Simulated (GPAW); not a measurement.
# FeHO2 (P2_1): the O K absorption edge, part 4 of 4

What does one-electron theory with a core hole give for the O K edge of FeHO2 (P2_1)?

GPAW 26.7.0; X-ray absorption from dipole matrix elements to empty bands, plane-wave PAW LDA+U.

So far. Step 7 (Spectrum with FCH, O atom 5): Main maxima below 24 eV (height): 1.5 eV (1.47) and 9.5 eV (2.44).  Step 7 (Spectrum with FCH, O atom 5): The hole costs E(hole) − E(ground) = 519.60 eV, and the lowest empty level of the hole cell on the spectrum's mesh lies at 5.12 eV, which puts the zero at 524.72 eV.

## Step 8: Excitation energy, O atom 3

Level of this step: plane-wave PAW DFT, LDA+U, self-consistent field (GPAW).

With the excited electron kept in the cell the system stays neutral, and the energy difference is an excitation energy by itself. In a small cell that electron takes up a good share of the lowest empty band, or all of one, which shifts the value from the true onset.

Changed against the first core-hole run: core hole to XCH, with the smearing that suits a partly filled band.

File scf.py:

```python
import numpy as np
from ase import Atoms
from ase.parallel import parprint, paropen
from gpaw import GPAW, PW, FermiDirac, Mixer, MixerDif, setup_paths
from gpaw.test import gen
setup_paths.insert(0, '.')
gen('O', name='fch1s', xcname='LDA', corehole=(1, 0, 1), write_xml=True)
from gpaw.mpi import world
world.barrier()

atoms = Atoms('Fe4O8H4',
    cell=[[-3.05396815, 3.93189052, 0],
     [-3.05396815, -3.93189052, 0],
     [1.52762183, 0, 6.15132029]],
    scaled_positions=[[0.78729342, 0.53478827, 0.14513776],
     [0.28729342, 0.03478828, 0.14513776],
     [0.71521172, 0.96270658, 0.85486224],
     [0.21521173, 0.46270658, 0.85486224],
     [0.09086079, 0.83877319, 0.35895852],
     [0.59086079, 0.33877319, 0.35895852],
     [0.41122681, 0.65913921, 0.64104148],
     [0.91122681, 0.15913921, 0.64104148],
     [0.47909626, 0.22867987, 0.91600252],
     [0.97909625, 0.72867987, 0.91600252],
     [0.02132014, 0.27090375, 0.08399748],
     [0.52132013, 0.77090375, 0.08399748],
     [0.02128632, 0.96193246, 0.46552157],
     [0.52128633, 0.46193247, 0.46552157],
     [0.28806753, 0.72871368, 0.53447843],
     [0.78806754, 0.22871368, 0.53447843]],
    magmoms=[4.0, 4.0, -4.0, -4.0, 0.0, 0.0, 0.0, 0.0, 0.0, 0.0, 0.0, 0.0, 0.0, 0.0, 0.0, 0.0],
    pbc=True)
atoms.calc = calc = GPAW(legacy_gpaw=True, mode=PW(500, force_complex_dtype=True), xc='LDA', setups={'Fe': ':d,4', 4: 'fch1s'},
    kpts={'size': (3, 3, 2), 'gamma': True}, occupations=FermiDirac(0.04),
    charge=-1, mixer=MixerDif(0.05, 8, 50), maxiter=150,
    convergence={'density': 0.0001, 'eigenstates': 1e-6}, txt='scf.txt')
energy = atoms.get_potential_energy() + calc.get_reference_energy()
ef = calc.get_fermi_level()
out = dict(energy=energy, fermi=ef, forces=atoms.get_forces().tolist(), magmoms=atoms.get_magnetic_moments().tolist())
parprint(f'all-electron energy {energy:.4f} eV, Fermi level {ef:.4f} eV')
ev = np.array([[calc.get_eigenvalues(k, s) for k in range(len(calc.get_ibz_k_points()))] for s in range(calc.get_number_of_spins())])
out['homo'], out['lumo'], out['counts'] = ev[ev < ef].max(), ev[ev > ef].min(), sorted(set((ev < ef).sum((0, 2)).tolist()))
out['filled'] = (ev[:, 0] < ef).sum(1).tolist()
import json
with paropen('out.json', 'w') as f:
    json.dump(out, f)
```

Launch:

```
$ OMP_NUM_THREADS=1 mpirun -n 4 gpaw python scf.py
```

Numbers of over 12 decimals in the logs are rounded to 6 here.

What it wrote:

```text
Input parameters:
  charge: -1
  convergence: {density: 0.0001,
                eigenstates: 1e-06}
  kpts: {gamma: True,
         size: (3, 3, 2)}
  maxiter: 150
  mixer: {backend: pulay,
          beta: 0.05,
          method: difference,
          nmaxold: 8,
          weight: 50}
  mode: {ecut: 500.0,
         force_complex_dtype: True,
         name: pw}
  occupations: {fixmagmom: False,
                name: fermi-dirac,
                width: 0.04}
  setups: {4: fch1s,
           Fe: :d,4}

Initialize ...

[... PAW data sets ...]

Reference energy: -153952.871137  # eV

[...]
iter: 148  -136.794427   -4.89  -3.36    -0.9986
iter: 149  -136.795081c  -5.69  -3.32    -0.9980
iter: 150  -136.795249c  -6.33c -3.43    -0.9980

Did not converge!

Here are some tips:

1) Make sure the geometry and spin-state is physically sound.
2) Use less aggressive density mixing.
3) Solve the eigenvalue problem more accurately at each scf-step.
4) Use a smoother distribution function for the occupation numbers.
5) Try adding more empty states.
6) Use enough k-points.
7) Don't let your structure optimization algorithm take too large steps.
8) Solve the Poisson equation more accurately.
9) Better initial guess for the wave functions.

See details here:

Errorcode: 42
```

Wall time 5.5 min (4 MPI ranks of Intel Xeon Platinum 8375C at 2.90GHz (Ice Lake), shared host); peak memory 0.24 GiB.

No converged result was reached; the numbers in the log don't describe the system.

The iterations didn't settle within their limit, so this step gives no result.

## Step 9: Cell without a hole, the energy reference

The cell and mesh change for the next run, so it gets a reference energy of its own.

File scf.py:

```python
import numpy as np
from ase import Atoms
from ase.parallel import parprint, paropen
from gpaw import GPAW, PW, FermiDirac, Mixer, MixerDif, setup_paths
from gpaw.test import gen
setup_paths.insert(0, '.')
gen('O', name='nch1s', xcname='LDA', corehole=(1, 0, 0), write_xml=True)
from gpaw.mpi import world
world.barrier()

atoms = Atoms('Fe2O4H2',
    cell=[[3.05396815, 0, 0],
     [0, 3.93189052, 0],
     [-1.52634632, 0, 6.15132029]],
    scaled_positions=[[0.82305606, 0.25250515, 0.14513776],
     [0.17694394, 0.75250515, 0.85486224],
     [0.42932454, 0.2520876, 0.35895852],
     [0.57067546, 0.7520876, 0.64104148],
     [0.2082264, 0.25041639, 0.91600252],
     [0.7917736, 0.75041639, 0.08399748],
     [0.48230278, 0.05935386, 0.46552157],
     [0.51769722, 0.55935386, 0.53447843]],
    magmoms=[4.0, -4.0, 0.0, 0.0, 0.0, 0.0, 0.0, 0.0],
    pbc=True)
atoms.calc = calc = GPAW(legacy_gpaw=True, mode=PW(500, force_complex_dtype=True), xc='LDA', setups={'Fe': ':d,4', 2: 'nch1s'},
    kpts={'size': (4, 3, 2), 'gamma': True}, occupations=FermiDirac(0.02),
    charge=0, mixer=MixerDif(0.05, 8, 50), maxiter=150,
    convergence={'density': 0.0001, 'eigenstates': 1e-6}, txt='scf.txt')
energy = atoms.get_potential_energy() + calc.get_reference_energy()
ef = calc.get_fermi_level()
out = dict(energy=energy, fermi=ef, forces=atoms.get_forces().tolist(), magmoms=atoms.get_magnetic_moments().tolist())
parprint(f'all-electron energy {energy:.4f} eV, Fermi level {ef:.4f} eV')
ev = np.array([[calc.get_eigenvalues(k, s) for k in range(len(calc.get_ibz_k_points()))] for s in range(calc.get_number_of_spins())])
out['homo'], out['lumo'], out['counts'] = ev[ev < ef].max(), ev[ev > ef].min(), sorted(set((ev < ef).sum((0, 2)).tolist()))
out['filled'] = (ev[:, 0] < ef).sum(1).tolist()
import json
with paropen('out.json', 'w') as f:
    json.dump(out, f)
```

What it wrote:

```text
Input parameters:
  convergence: {density: 0.0001,
                eigenstates: 1e-06}
  kpts: {gamma: True,
         size: (4, 3, 2)}
  maxiter: 150
  mixer: {backend: pulay,
          beta: 0.05,
          method: difference,
          nmaxold: 8,
          weight: 50}
  mode: {ecut: 500.0,
         force_complex_dtype: True,
         name: pw}
  occupations: {fixmagmom: False,
                name: fermi-dirac,
[...]
--------------------------------
2s(2) :    -0.872866     1.079797
*s    :     0.127134
2p(4) :    -0.337925     0.876472
*p    :     0.662075
*d    :     0.000000
--------------------------------

Diagonalizing with gridspacing h=0.050

state   all-electron     PAW
-------------------------------
2s:      -0.872866    -0.873954
2p:      -0.337925    -0.341740
*d:                    0.050276
*f:                    0.077289
-------------------------------
all-electron energy -77307.7594 eV, Fermi level 4.1896 eV
[key lines of the parts left out:]
Converged after 30 iterations.
Dipole moment: (0.000001, -1.005147, -0.000001) |e|*Ang
Free energy:    -55.990473
Fermi level: 4.18964
```

The job ended after 26 s (4 MPI ranks; peak memory 0.24 GiB).

## Step 10: Spectrum with FCH, O atom 3

A smaller cell brings the holes closer; here they are 3.1 Å apart.

Changed against the first core-hole run: supercell atoms from 16 to 8; the field's mesh follows (3×3×2 to 4×3×2).

File xas.py:

```python
import numpy as np
from ase import Atoms
from ase.parallel import parprint, paropen
from gpaw import GPAW, PW, FermiDirac, Mixer, MixerDif, setup_paths
from gpaw.test import gen
setup_paths.insert(0, '.')
gen('O', name='fch1s', xcname='LDA', corehole=(1, 0, 1), write_xml=True)
from gpaw.mpi import world
world.barrier()

atoms = Atoms('Fe2O4H2',
    cell=[[3.05396815, 0, 0],
     [0, 3.93189052, 0],
     [-1.52634632, 0, 6.15132029]],
    scaled_positions=[[0.82305606, 0.25250515, 0.14513776],
     [0.17694394, 0.75250515, 0.85486224],
     [0.42932454, 0.2520876, 0.35895852],
     [0.57067546, 0.7520876, 0.64104148],
     [0.2082264, 0.25041639, 0.91600252],
     [0.7917736, 0.75041639, 0.08399748],
     [0.48230278, 0.05935386, 0.46552157],
     [0.51769722, 0.55935386, 0.53447843]],
    magmoms=[4.0, -4.0, 0.0, 0.0, 0.0, 0.0, 0.0, 0.0],
    pbc=True)
atoms.calc = calc = GPAW(legacy_gpaw=True, mode=PW(500, force_complex_dtype=True), xc='LDA', setups={'Fe': ':d,4', 2: 'fch1s'},
    kpts={'size': (4, 3, 2), 'gamma': True}, occupations=FermiDirac(0.02),
    charge=0, mixer=MixerDif(0.05, 8, 50), maxiter=150,
    convergence={'density': 0.0001, 'eigenstates': 1e-6}, txt='scf.txt')
energy = atoms.get_potential_energy() + calc.get_reference_energy()
ef = calc.get_fermi_level()
out = dict(energy=energy, fermi=ef, forces=atoms.get_forces().tolist(), magmoms=atoms.get_magnetic_moments().tolist())
parprint(f'all-electron energy {energy:.4f} eV, Fermi level {ef:.4f} eV')
ev = np.array([[calc.get_eigenvalues(k, s) for k in range(len(calc.get_ibz_k_points()))] for s in range(calc.get_number_of_spins())])
out['homo'], out['lumo'], out['counts'] = ev[ev < ef].max(), ev[ev > ef].min(), sorted(set((ev < ef).sum((0, 2)).tolist()))
out['filled'] = (ev[:, 0] < ef).sum(1).tolist()

from ase.units import Ha
from gpaw.xas import dipole_matrix_elements
nb = int(calc.get_number_of_electrons() / 2) + 57
top, nb = nb, nb + 8 + nb // 12
nscf = calc.fixed_density(kpts={'size': (5, 4, 3), 'gamma': True}, nbands=nb,
    convergence={'bands': top, 'eigenstates': 5e-3}, maxiter=60, txt='nscf.txt')
cell = atoms.cell.array
ops = [cell.T @ U.T @ np.linalg.inv(cell.T) for U in nscf.wfs.kd.symmetry.op_scc]
filled = [21, 21]  # bands filled in the ground state, by spin
E = np.arange(-6, 34, 0.1)
fwhm = np.interp(E, [4, 25], [0.9, 3.5])
Y, X, zero, highest = 0, 0, 1e9, 1e9
for spin in range(nscf.get_number_of_spins()):
    wfs = nscf.wfs
    mine = wfs.bd.get_slice()  # this rank's bands
    A = dipole_matrix_elements(wfs.setups[2])
    eps = np.zeros((wfs.kd.nibzkpts, nb))
    d = np.zeros((3, A.shape[1], wfs.kd.nibzkpts, nb), complex)
    for kpt in wfs.kpt_u:
        if kpt.s == spin and 2 in kpt.P_ani:
            eps[kpt.k, mine] = kpt.eps_n * Ha
            d[:, :, kpt.k, mine] = (kpt.weight * wfs.nspins / 2) ** 0.5 * np.inner(A, kpt.P_ani[2])
    world.sum(eps)
    world.sum(d)
    T = np.einsum('amkn,bmkn->abkn', d, d.conj()).real
    T = sum(np.einsum('ai,ijkn,bj->abkn', R, T, R) for R in ops) / len(ops)
    empty = np.ones_like(eps, bool) & (np.arange(nb) >= filled[spin])
    zero, highest = min(zero, eps[empty].min()), min(highest, eps[:, top - 1].min())
    lines = [(eps, T, empty)] if spin == 0 else lines + [(eps, T, empty)]
for eps, T, empty in lines:
    f = np.einsum('aakn->akn', T).reshape(3, -1)
    x = eps.ravel() - zero
    w = np.interp(x, E, fwhm) / 2.35482
    g = np.exp(-0.5 * ((E[:, None] - x) / w) ** 2) / (w * (2 * np.pi) ** 0.5)
    Y = Y + (f * empty.ravel()) @ g.T
    X = X + (f * ~empty.ravel()) @ g.T
out.update(E=E.round(2).tolist(), xas=Y.tolist(), xes=X.tolist(), zero=zero, valid=highest - zero, nk=len(eps), nb=nb)
for i in range(0, len(E), 10):
    parprint(f'{E[i]:7.2f}', *(f'{v:10.3e}' for v in Y[:, i]))
import json
with paropen('out.json', 'w') as f:
    json.dump(out, f)
```

Launch:

```
$ OMP_NUM_THREADS=1 mpirun -n 4 gpaw python xas.py
```

What it wrote:

```text
Input parameters:
  convergence: {density: 0.0001,
                eigenstates: 1e-06}
  kpts: {gamma: True,
         size: (4, 3, 2)}
  maxiter: 150
  mixer: {backend: pulay,
          beta: 0.05,
          method: difference,
          nmaxold: 8,
          weight: 50}
  mode: {ecut: 500.0,
         force_complex_dtype: True,
         name: pw}
  occupations: {fixmagmom: False,
                name: fermi-dirac,
[...]
2s:      -1.594915    -1.596334
2p:      -1.067100    -1.073375
*d:                   -0.060686
*f:                   -0.013559
-------------------------------
all-electron energy -76787.2900 eV, Fermi level 4.4897 eV
  -6.00  2.772e-63  1.818e-60  9.611e-60
  -5.00  2.789e-46  4.322e-44  2.310e-43
  -4.00  3.708e-32  1.139e-30  5.952e-30
  -3.00  5.568e-21  3.607e-20  1.663e-19
[...]
32.00  1.538e-04  1.656e-04  1.301e-04
  33.00  1.214e-04  1.549e-04  1.338e-04
[key lines of the parts left out:]
Converged after 45 iterations.
Dipole moment: (-0.066514, -1.341712, -0.084932) |e|*Ang
Free energy:    -86.187824
Fermi level: 4.48973
```

It took 63 s on 4 MPI ranks; peak memory 0.34 GiB; 4.2 min of CPU time.

These settings depart from the first run's and aren't meant as converged.

The scaled spectrum changes by 10 % r.m.s. The highest intensity below 16 eV goes from 9.1 eV (2.80) to 9.4 eV (2.76).

| E (eV) | first run | this run |
| --- | --- | --- |
| -2.0 | 0.00 | 0.00 |
| -0.5 | 0.04 | 0.04 |
| 1.0 | 0.64 | 0.54 |
| 2.5 | 0.11 | 0.22 |
| 4.0 | 0.27 | 0.26 |
| 5.5 | 0.96 | 1.05 |
| 7.0 | 2.17 | 1.90 |
| 8.5 | 2.75 | 2.46 |
| 10.0 | 2.35 | 2.50 |
| 11.5 | 1.20 | 1.29 |
| 13.0 | 0.70 | 0.84 |
| 14.5 | 0.54 | 0.61 |
| 16.0 | 0.50 | 0.55 |
| 17.5 | 0.42 | 0.45 |
| 19.0 | 0.41 | 0.43 |
| 20.5 | 0.51 | 0.50 |
| 22.0 | 0.59 | 0.56 |
| 23.5 | 0.62 | 0.63 |
| 25.0 | 0.62 | 0.63 |
| 26.5 | 0.61 | 0.63 |
| 28.0 | 0.73 | 0.73 |
| 29.5 | 0.99 | 1.00 |
| 31.0 | 1.19 | 1.19 |

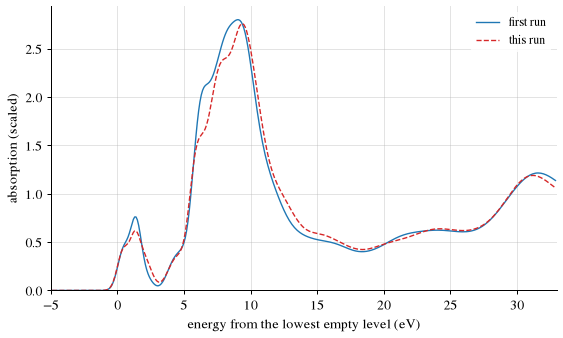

This run beside the first core-hole run.

## Step 11: What the core hole does

Both curves are counted from their own zero, so only the shift of weight within the empty states shows.

| E (eV) | no hole | FCH |
| --- | --- | --- |
| -2.0 | 0.00 | 0.00 |
| -1.0 | 0.00 | 0.00 |
| 0.0 | 0.28 | 0.24 |
| 1.0 | 0.72 | 0.64 |
| 2.0 | 0.83 | 0.34 |
| 3.0 | 0.04 | 0.05 |
| 4.0 | 0.15 | 0.27 |
| 5.0 | 0.33 | 0.49 |
| 6.0 | 0.70 | 1.73 |
| 7.0 | 1.12 | 2.17 |
| 8.0 | 1.10 | 2.61 |
| 9.0 | 1.50 | 2.80 |
| 10.0 | 2.19 | 2.35 |
| 11.0 | 2.56 | 1.46 |
| 12.0 | 2.39 | 1.00 |
| 13.0 | 1.69 | 0.70 |
| 14.0 | 1.12 | 0.57 |
| 15.0 | 0.84 | 0.53 |
| 16.0 | 0.69 | 0.50 |
| 17.0 | 0.56 | 0.45 |
| 18.0 | 0.47 | 0.41 |
| 19.0 | 0.45 | 0.41 |
| 20.0 | 0.47 | 0.47 |
| 21.0 | 0.49 | 0.55 |
| 22.0 | 0.52 | 0.59 |
| 23.0 | 0.55 | 0.61 |
| 24.0 | 0.55 | 0.62 |
| 25.0 | 0.53 | 0.62 |
| 26.0 | 0.50 | 0.61 |
| 27.0 | 0.50 | 0.63 |
| 28.0 | 0.53 | 0.73 |
| 29.0 | 0.63 | 0.89 |
| 30.0 | 0.78 | 1.07 |
| 31.0 | 0.92 | 1.19 |
| 32.0 | 1.01 | 1.21 |

With each curve scaled to its own mean, the area from −2 to 6 eV with the hole is 2.8 against 2.7, and the centre of weight from −1 to 20 eV moves by -1.1 eV; the shape changes all the same, by 59 % r.m.s.

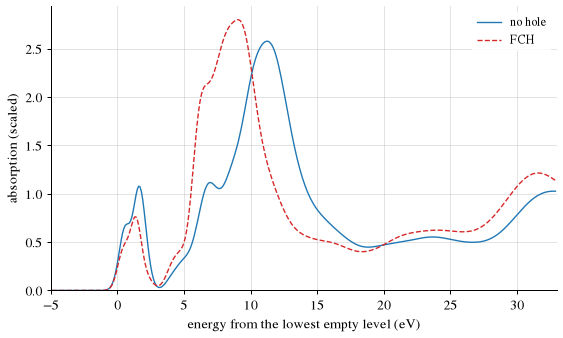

The O K edge with and without the core hole, each from its own zero; the highest intensity below 16 eV lies at 9.1 eV with the hole.

## Step 12: Site by site

| atom | surroundings | onset shift (eV) | energy of the highest intensity below 16 eV |
| --- | --- | --- | --- |
| 3 | 1 H at 1.00 Å, 1 H at 1.62 Å and 2 Fe at 2.01 Å (distorted tetrahedral, site symmetry 1) | +0.00 | 9.1 |
| 5 | 1 Fe at 1.99 Å, 1 Fe at 2.01 Å and 2 Fe at 2.08 Å (4-fold, site symmetry 1) | -1.06 | 9.5 |

On one energy scale, from the first site's zero:

| E (eV) | atom 3 | atom 5 |
| --- | --- | --- |
| -2.0 | 0.00 | 0.00 |
| -1.0 | 0.00 | 0.61 |
| 0.0 | 0.24 | 1.18 |
| 1.0 | 0.64 | 1.01 |
| 2.0 | 0.34 | 0.03 |
| 3.0 | 0.05 | 0.13 |
| 4.0 | 0.27 | 0.35 |
| 5.0 | 0.49 | 0.73 |
| 6.0 | 1.73 | 1.55 |
| 7.0 | 2.17 | 1.95 |
| 8.0 | 2.61 | 2.37 |
| 9.0 | 2.80 | 2.31 |
| 10.0 | 2.35 | 1.75 |
| 11.0 | 1.46 | 1.34 |
| 12.0 | 1.00 | 0.97 |
| 13.0 | 0.70 | 0.72 |
| 14.0 | 0.57 | 0.66 |
| 15.0 | 0.53 | 0.64 |
| 16.0 | 0.50 | 0.56 |
| 17.0 | 0.45 | 0.49 |
| 18.0 | 0.41 | 0.49 |
| 19.0 | 0.41 | 0.51 |
| 20.0 | 0.47 | 0.52 |
| 21.0 | 0.55 | 0.50 |
| 22.0 | 0.59 | 0.47 |
| 23.0 | 0.61 | 0.49 |
| 24.0 | 0.62 | 0.57 |
| 25.0 | 0.62 | 0.66 |
| 26.0 | 0.61 | 0.75 |
| 27.0 | 0.63 | 0.86 |
| 28.0 | 0.73 | 0.99 |
| 29.0 | 0.89 | 1.10 |
| 30.0 | 1.07 | 1.13 |
| 31.0 | 1.19 | 1.11 |
| 32.0 | 1.21 | 1.08 |

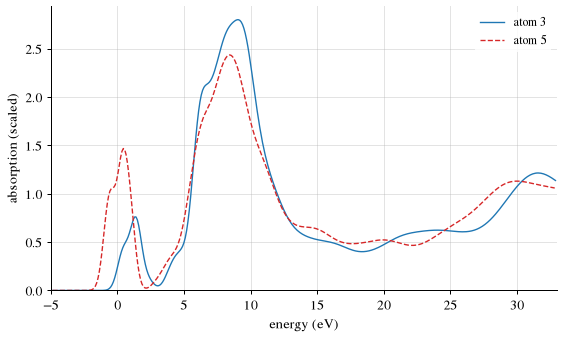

The sites' spectra.

## Step 13: What came out

```yaml
absorber_and_edge: O K, atom 3 of the ground-state input (counted from 1)
surroundings: 1 H at 1.00 Å, 1 H at 1.62 Å and 2 Fe at 2.01 Å (distorted tetrahedral, site symmetry 1)
highest_intensity_below_16_ev: 9.1 eV above the zero, height 2.80
photon_energy_of_the_zero_spin_polarised_hole_raw: 525.8 eV (LDA puts this hole about 4 eV below PBE, itself good to a few eV)
```

In words: The O K edge of atom 3, with 1 H at 1.00 Å, 1 H at 1.62 Å and 2 Fe at 2.01 Å (distorted tetrahedral, site symmetry 1), has its highest intensity of the first 16 eV at 9.1 eV above the zero, near 535 eV in photon energy (LDA puts this hole about 4 eV below PBE, itself good to a few eV), 2.8 times the mean level of the first 20 eV (Gaussian full width 0.9 eV up to 4 eV, rising linearly to 3.5 eV at 25 eV). The O K spectra of the 2 sites differ in shape by up to 27 % r.m.s. after the best shift, and their zeros spread over 1.06 eV. With each curve scaled to its own mean, the area from −2 to 6 eV with the hole is 2.8 against 2.7, and the centre of weight from −1 to 20 eV moves by -1.1 eV; the shape changes all the same, by 59 % r.m.s. A cell with holes 3.1 Å apart changes the curve by 10 % r.m.s. (9 % after the best shift). At the O K edge of atom 3 polarisation matters most near 9.3 eV, where the curves differ by 2.2 on this scale. The hole lies in one spin channel, while the script sums the empty states of both and takes the lower zero; where the two channels are split, this blurs and shifts the curve. The spins start antiferromagnetically in a simple order, which needn't be the measured one; gap and edge can depend on it. The holes are only 5.0 Å apart, so the shape is probably not converged with cell size; no larger cell was run here. The mesh is coarse (0.44 Å⁻¹ between points), so small maxima may be mesh ripples. The structure is a computed Materials Project entry and may be a hypothetical form.

[Banner, clock and machine lines of the logs are left out without a mark of their own.]

[Logs are printed without paths, hosts, clocks, repeated set-up lines and the standing remarks that a program may print on its own settings, such as how far it seeks lower states.]

[Hosts, paths, dates, database ids (printed as entryN), source tags and the programs' standing remarks are cut or masked in the printed files.]

[Lists of maxima count a maximum above −3 eV only where it reaches 4 % of the highest in the window and stands out from its surroundings by 2 % of it (1.5 % where it reaches 55 %); shoulders and weaker maxima are passed over, and of the rest the first, up to two pre-edge ones and the few strongest are named.]
